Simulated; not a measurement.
**Run report: Hf3Si2O, band-structure calculation**

Hf3Si2O (Cmmm, 6 atoms in the cell), computed with DFT PBE, scalar-relativistic, plane waves, PAW, no spin polarisation.

The structure was made by a generator, so it may or may not be a known phase. Figures and captions count atoms from 1; the log counts them from 0 in places.

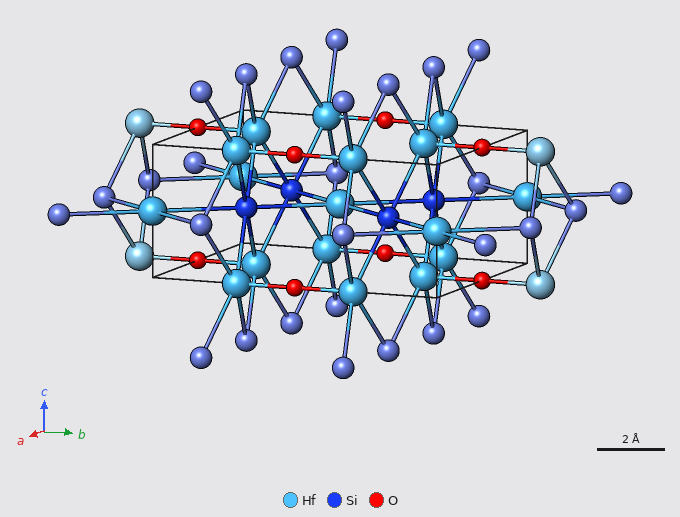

Figure 1. The structure as given in the input (ball-and-stick view of the cell 2 times as large as that of the calculation, set on its symmetry axes, seen slightly off an axis; neighbours outside the cell are drawn fainter). An atom can appear more than once, as a periodic image. Near neighbours in the periodic cell (some may lie outside the picture): Hf has 1 O at 1.90 Å and 4 Si at 2.67 Å; Hf has 4 Si at 2.87 Å; Si has 6 Hf at 2.67 to 2.87 Å; O has 2 Hf at 1.90 Å.

## The input
```yaml
crystal:
  lattice:
    - [3.4068424264, -4.6294796264, 0.0]
    - [3.4068424264, 4.6294796264, 0.0]
    - [0.0, 0.0, 4.0310132758]
  atoms:
    - { symbol: Hf, position: [0.295263683, 0.704736317, 0.0] }
    - { symbol: Hf, position: [0.704736317, 0.295263683, 0.0] }
    - { symbol: Hf, position: [0.0, 0.0, 0.5] }
    - { symbol: Si, position: [0.0, 0.5, 0.5] }
    - { symbol: Si, position: [0.5, 0.0, 0.5] }
    - { symbol: O, position: [0.5, 0.5, 0.0] }
basis:
  ecutwfc: 420
kpoints:
  mp_grid: { grid: [8, 8, 10] }
  band_path:
    path:
      - [[0.0, 0.0, 0.0], [-0.5, 0.5, 0.0], [-0.38538787, 0.61461213, 0.0]]
      - [[0.38538787, 0.38538787, 0.0], [0.0, 0.0, 0.0], [0.0, 0.0, 0.5], [0.38538787, 0.38538787, 0.5]]
      - [[-0.38538787, 0.61461213, 0.5], [-0.5, 0.5, 0.5], [-0.5, 0.5, 0.0]]
      - [[0.0, 0.0, 0.0], [0.0, 0.5, 0.0], [0.0, 0.5, 0.5], [0.0, 0.0, 0.5], [-0.5, 0.5, 0.5]]
    npoints: 14
hamiltonian:
  xc: pbe
scf:
  occupations: { method: gaussian, width: 0.1 }
  n_extra_bands: 15
output:
  forces: true
  stress: true
  eigenvalues: true
  populations: true
  dos: { projected: true, de: 0.02, nscf_kmesh: { grid: [10, 10, 12] } }
  bader: true
  write_density: true
  write_potential: true
  elf: true
  volumetric_format: npy
```

Machine: 1 thread of Intel Xeon @ 2.50GHz (Skylake/Cascade Lake), 189 GiB of memory available, shared host.

Launched with:
```bash
dft run input.yaml --threads 1 --pin off --max-ram 2560MiB --backend cpu --events-out ev --progress --plain --runs-dir out
```

## What the program printed
```
scf.n_extra_bands = 15 over 46 filled bands (N_el = 92.0): the run solves 61 bands
Engine: dft, x86_64-unknown-linux-gnu
Pseudopotentials: kind: paw
Pseudopotential: Hf, paw, valence charge 26, recommended cutoff 420 eV (normal), Hf.paw
Pseudopotential: Si, paw, valence charge 4, recommended cutoff 420 eV (normal), Si.paw
Pseudopotential: O, paw, valence charge 6, recommended cutoff 420 eV (normal), O.paw
Functional definition: PBE
  parameter kappa = 0.804
  parameter beta = 0.06672455060314922
  exchange = pbe_x(kappa = kappa, mu = beta*pi^2/3)
  correlation = pbe_c(beta = beta)
Crystal: 6 atoms, lattice volume = 127.154 Å³
Basis set: ecut = 420 eV, 2521 PW (Γ), exchange–correlation on 80×80×54 points (8 copies of the dense FFT grid, shifted against one another)
Bands: 61, of which v1, the nominal top of the filled ones, is band 46 counted from 1 (45 counted from 0)
Symmetry: 8 space group operations
Space group: Cmmm (ITA 65), of the structure as read, at distance tolerance 5.0e-5 Å
k-points: 126 of 640
Non-local potential: Hf, projectors of the file, l = 0: 3, l = 1: 2, l = 2: 2, l = 3: 3
Non-local potential: Si, projectors of the file, l = 0: 2, l = 1: 2, l = 2: 2
Non-local potential: O, projectors of the file, l = 0: 2, l = 1: 2, l = 2: 1
PAW form: soft (Blöchl's): semilocal exchange-correlation on the pseudo side does not see the compensation charge
PAW one-centre angular grid: Hf, 590 points (default); XC on 64 Gauss nodes
PAW one-centre angular grid: Si, 110 points (default); XC on 64 Gauss nodes
PAW one-centre angular grid: O, 110 points (default); XC on 64 Gauss nodes
Initial density: superposition of atomic densities (neutral atoms: chi_scale 0, normalization atom), corrected by the library's trained network
Initial wavefunctions: pseudopotential atomic-orbital guess
Functional: x = pbe(κ = 0.804, μ = 0.2195149727645171), c = pbe(β = 0.06672455060314922)
SCF iter   1: F=—  HF=-49005.033705 eV  |F-HF|=—  |Δ(HF+E_count)|=         —  Δρ=6.92e-3  dr2=1.15e-1  ethr=1.77e-3  ⟨swp⟩=5.2  Hψ=27355  notcnv=0  defer=106
preconditioner: auto → LDOS  [metal: Δε(μ)=0.003 eV  Ē_g=12.824 eV  σ=0.100 eV  W_gap=0.02  n_scr=34 (ndim 8)  ℏωp=27.2 eV  f_vac=0.029  D(μ)=2.21/eV (n_scr^D=8)  β→1.0]
SCF iter   2: F=—  HF=-49005.023831 eV  |F-HF|=—  |Δ(HF+E_count)|=   9.87e-3  Δρ=6.34e-3  dr2=6.83e-2  ethr=1.25e-4  ⟨swp⟩=2.0  Hψ=14210  notcnv=0  defer=896
SCF iter   3: F=—  HF=-49005.009172 eV  |F-HF|=—  |Δ(HF+E_count)|=   1.47e-2  Δρ=1.26e-3  dr2=2.12e-3  ethr=7.42e-5  ⟨swp⟩=2.0  Hψ=11837  notcnv=0  defer=896
SCF iter   4: F=—  HF=-49005.008822 eV  |F-HF|=—  |Δ(HF+E_count)|=   3.50e-4  Δρ=2.18e-4  dr2=7.55e-5  ethr=2.31e-6  ⟨swp⟩=2.0  Hψ=12615  notcnv=0  defer=607
SCF iter   5: F=—  HF=-49005.008692 eV  |F-HF|=—  |Δ(HF+E_count)|=   1.29e-4  Δρ=7.66e-5  dr2=9.02e-6  ethr=8.21e-8  ⟨swp⟩=2.0  Hψ=12594  notcnv=0  defer=607
SCF iter   6: F=—  HF=-49005.008690 eV  |F-HF|=—  |Δ(HF+E_count)|=   2.27e-6  Δρ=3.18e-5  dr2=8.26e-7  ethr=9.80e-9  ⟨swp⟩=2.0  Hψ=12614  notcnv=0  defer=607
SCF iter   7: F=-49005.008690 eV  HF=-49005.008690 eV  |F-HF|=4.59e-8  |Δ(HF+E_count)|=   1.05e-7  Δρ=9.76e-6  dr2=8.39e-8  ethr=1.09e-10  ⟨swp⟩=14.3  Hψ=57945  notcnv=0
SCF 1 converged in 7 iterations: F = -49005.008690 eV  dr2 = 8.39e-8
  greatest PAW one-centre occupation: 0.998 electrons in one spin orbital (limit 2), on the Hf atom at site 2 (counted from 0), in its partial waves of l = 3
NSCF: frozen V_eff on 158 k-points
NSCF: frozen V_eff on 217 k-points
SCF converged after 7 iterations
Free energy (F): -49005.008690 eV
Harris-Foulkes:  -49005.008690 eV  (|F-HF|=4.59e-8)
Internal energy: -49004.997405 eV  (E = F + TS)
E sigma→0 (E₀):  -49005.003048 eV
Entropy (-TS):   -0.011285 eV (-1.881 meV/atom)
Fermi energy:    12.378028 eV
--- Per-component energies (eV) ---
  E_band       = -428.586548
  E_kinetic    = 1518.766235
  E_local      = -19978.160064  (includes V_loc(G=0)·N_el)
  E_nonlocal   = -3631.388297
  E_hartree    = 9205.809498
  E_xc         = -1080.703928
  E_vxc        = -981.355133  (∫ρ·V_xc dr)
  E_paw        = -21964.862021  (= ΣΔE_a)
  E_vpaw       = 4231.931543  (= ΣTr[D̂ρ^β])
  E_aug_tail   = 0.002472  (compensation charges beyond the density's cutoff)
  E_ewald      = -13074.461299
  E_smearing   = -0.011285  (= −TS)
  E_closure    = -0.000000  (closes the sum)
  Σ components = -49005.008690   (vs F -49005.008690, Δ=0.00e0)
--- Forces (eV/Å), atoms counted from 1 ---
  atom   1  Hf     0.00000000    -0.00038239     0.00000000
  atom   2  Hf    -0.00000000     0.00038239    -0.00000000
  atom   3  Hf    -0.00000000    -0.00000000     0.00000000
  atom   4  Si    -0.00000000     0.00000000     0.00000000
  atom   5  Si     0.00000000    -0.00000000     0.00000000
  atom   6  O     -0.00000000     0.00000000     0.00000000
  max |Σ_I F_I| component: 3.16e-29 eV/Å
--- Stress (GPa, compression-positive) ---
        0.018520       0.000000       0.000000
        0.000000       0.002742       0.000000
        0.000000       0.000000      -0.006883
  P = ⅓ Tr σ = 0.0048 GPa (0.048 kbar)
--- Band table (eV; the first three rows and the last of 126) ---
  k-point 0: bands = ["-50.4989", "-49.5772", "-49.5710", "-19.2245", "-19.0190", "-19.0025", "-18.6570", "-18.4449", "-18.3254", "-18.2607", "-18.2379", "-18.1737", "-5.9811", "-0.5316", "-0.5288", "-0.4932", "-0.4804", "-0.4781", "-0.4188", "-0.4162", "0.4013", "0.4629", "0.4635", "0.4790", "0.4804", "0.4813", "0.4824", "0.4909", "0.4918", "0.4921", "0.5023", "0.5065", "0.5178", "0.5424", "3.1688", "5.8239", "6.8248", "7.5393", "8.1119", "8.2762", "10.2578", "10.3825", "11.0682", "11.3885", "11.7541", "12.2589", "12.3452", "12.9279", "13.7163", "14.0669", "14.2160", "14.5176", "14.8025", "15.0359", "16.4763", "16.9625", "17.1911", "17.5336", "18.0966", "18.2305", "18.9160"]
  k-point 1: bands = ["-50.4988", "-49.5772", "-49.5709", "-19.2243", "-19.0182", "-19.0062", "-18.6553", "-18.4462", "-18.3246", "-18.2656", "-18.2409", "-18.1734", "-5.9788", "-0.5318", "-0.5286", "-0.4931", "-0.4803", "-0.4782", "-0.4185", "-0.4165", "0.4016", "0.4621", "0.4635", "0.4794", "0.4808", "0.4814", "0.4821", "0.4907", "0.4912", "0.4934", "0.5018", "0.5070", "0.5175", "0.5428", "3.2660", "5.7693", "6.8377", "7.5607", "8.2153", "8.2321", "10.3168", "10.3422", "11.0553", "11.1448", "11.7569", "12.2782", "12.3662", "13.0583", "13.4474", "13.9133", "14.0474", "14.4790", "15.1189", "15.6453", "16.4304", "17.0352", "17.0406", "17.4122", "18.1972", "18.3880", "18.9112"]
  k-point 2: bands = ["-50.4987", "-49.5770", "-49.5708", "-19.2238", "-19.0159", "-19.0157", "-18.6511", "-18.4495", "-18.3226", "-18.2783", "-18.2487", "-18.1726", "-5.9729", "-0.5323", "-0.5281", "-0.4930", "-0.4802", "-0.4784", "-0.4178", "-0.4172", "0.4022", "0.4603", "0.4637", "0.4802", "0.4807", "0.4816", "0.4822", "0.4902", "0.4905", "0.4960", "0.5005", "0.5086", "0.5166", "0.5437", "3.5438", "5.6326", "6.8633", "7.6188", "8.0648", "8.5816", "9.7490", "10.4711", "11.0370", "11.3069", "11.7371", "12.1141", "12.5856", "12.7678", "13.3221", "13.7487", "14.2926", "14.3661", "15.3379", "16.3886", "16.6135", "16.7690", "17.1619", "17.4018", "17.8614", "18.5770", "18.9049"]
  k-point 125: bands = ["-50.4984", "-49.5754", "-49.5715", "-19.2228", "-19.0424", "-19.0138", "-18.6424", "-18.4542", "-18.3245", "-18.2920", "-18.2856", "-18.1637", "-5.9466", "-0.5337", "-0.5269", "-0.4929", "-0.4817", "-0.4787", "-0.4189", "-0.4164", "0.4032", "0.4582", "0.4607", "0.4758", "0.4829", "0.4833", "0.4843", "0.4890", "0.4897", "0.4974", "0.5032", "0.5128", "0.5138", "0.5473", "5.2819", "5.4320", "6.6516", "7.1359", "8.0510", "8.1343", "8.5318", "10.3154", "10.9073", "11.0789", "11.7417", "11.7944", "13.0650", "13.3222", "13.5962", "14.0657", "14.5030", "14.7773", "14.9254", "15.4265", "16.6331", "16.8087", "17.7188", "18.1142", "18.9937", "19.0105", "19.3566"]
--- Löwdin populations: 6 sites ---
  site symbol       q [e]
     0     Hf     25.3433
     1     Hf     25.3433
     2     Hf     25.4759
     3     Si      4.5262
     4     Si      4.5262
     5      O      6.4921
  spilling = 0.003185 (of n_electrons = 92.000000)
--- Bader charges: 6 sites ---
  site symbol  charge [e]  shift [e]
     0     Hf      1.6384     0.0021
     1     Hf      1.6384     0.0021
     2     Hf      1.0430     0.0000
     3     Si     -1.5645     0.0009
     4     Si     -1.5645     0.0009
     5      O     -1.1908     0.0060
  estimated error of the sums over rays = 7.4e-4 e
```

## File bader_charges.tsv
```
# site	symbol	x_ang	y_ang	z_ang	partial_charge_e	electrons	volume_ang3	relative_density_drop	shared_charge_e	partial_wave_shift_e
# quadrature_error_electrons = 7.4e-4
0	Hf	3.4068	1.8956	0.0000	1.63837	70.36163	15.46	-	1.63837	0.00209
1	Hf	3.4068	-1.8956	0.0000	1.63841	70.36159	15.46	-	1.63841	0.00209
2	Hf	0.0000	0.0000	2.0155	1.04299	70.95701	24.59	-	1.04299	0.00000
3	Si	1.7034	2.3147	2.0155	-1.56449	15.56449	27.97	-	-1.56449	0.00089
4	Si	1.7034	-2.3147	2.0155	-1.56450	15.56450	27.97	-	-1.56450	0.00089
5	O	3.4068	0.0000	0.0000	-1.19079	9.19079	15.70	-	-1.19079	0.00595
```

## File populations.tsv
```
# site	symbol	l	j	q
# orbitals = lowdin
# n_electrons = 92.000000
# spilling = 0.003185
0	Hf	0_5S	-	1.958592
0	Hf	0_6S	-	0.543286
0	Hf	1_5P	-	5.973377
0	Hf	2_5D	-	2.874395
0	Hf	3_4F	-	13.993696
1	Hf	0_5S	-	1.958592
1	Hf	0_6S	-	0.543286
1	Hf	1_5P	-	5.973377
1	Hf	2_5D	-	2.874395
1	Hf	3_4F	-	13.993696
2	Hf	0_5S	-	1.973563
2	Hf	0_6S	-	0.742227
2	Hf	1_5P	-	5.988053
2	Hf	2_5D	-	2.773890
2	Hf	3_4F	-	13.998142
3	Si	0_3S	-	1.303416
3	Si	1_3P	-	3.222748
4	Si	0_3S	-	1.303416
4	Si	1_3P	-	3.222748
5	O	0_2S	-	1.696236
5	O	1_2P	-	4.795833
```

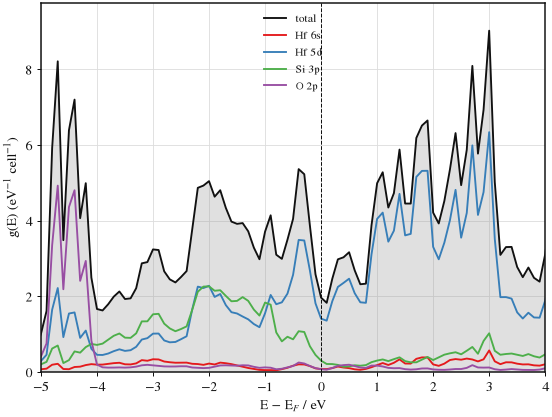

Figure 2. Density of states (projected on Löwdin-orthogonalised atomic shells), with energies from the Fermi level. There are states at the Fermi level: a metal at this level of theory.

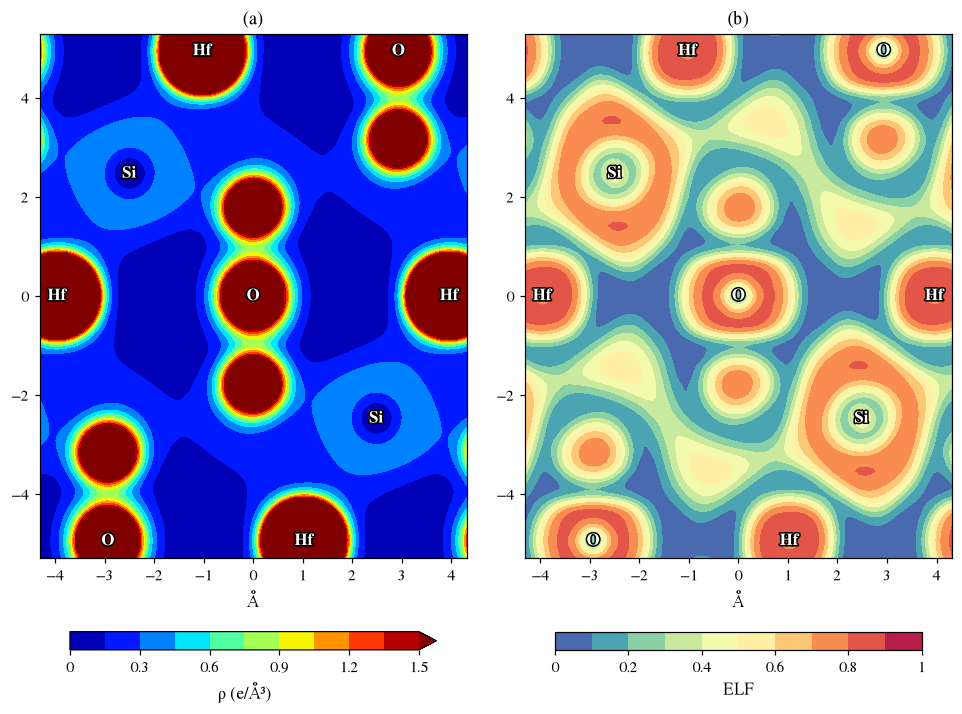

Figure 3. (a) valence charge density (pseudo); (b) ELF on the (111) plane of the conventional cell. The section cuts through Hf, Si and O sites. Hf–Si (2.87 Å): ρ at the midpoint is about 0.26 e/Å³; the ELF is about 0.40 at the midpoint (no shared pair; the contact is polar). Away from the nuclei the density in this plane falls to 0.04 e/Å³ at its lowest. The strong features right at Hf lie inside the PAW spheres (semicore, d or f shells) and say nothing about bonding. The fields are those of the smooth PAW valence density.

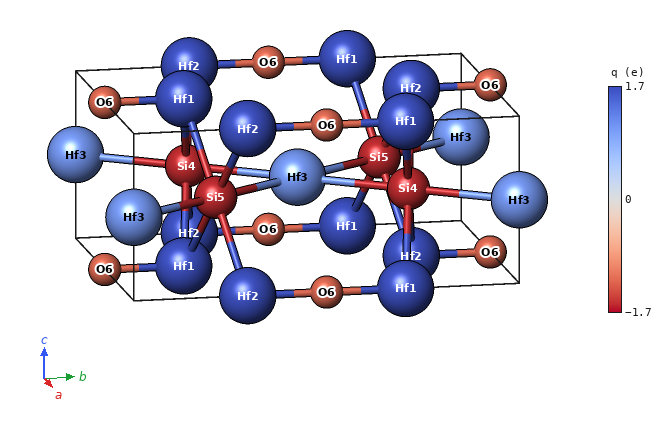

Figure 4. Bader charges, as the colour of each atom (ball-and-stick view of the cell 2 times as large as that of the calculation, set on its symmetry axes, seen slightly off an axis; atoms are numbered from 1 in the order of the input). By element: Hf +1.04 to +1.64, Si −1.56 and O −1.19 e.

## Summary

| quantity | value |
| --- | --- |
| outcome | converged |
| space group (tolerance 0.01 Å) | Cmmm (65) |
| electrons treated | 92 |
| free energy | −49005.0087 eV |
| Fermi energy | 12.378 eV |
| gap on the k-point mesh | none (metallic) |
| pressure | 0.00 GPa |
| largest force (length of the vector) | under 0.001 eV/Å |
| wall time | 6.8 min |
| peak memory | 1.3 GiB |

## Remarks

Spin–orbit coupling is left out, which matters for Hf.
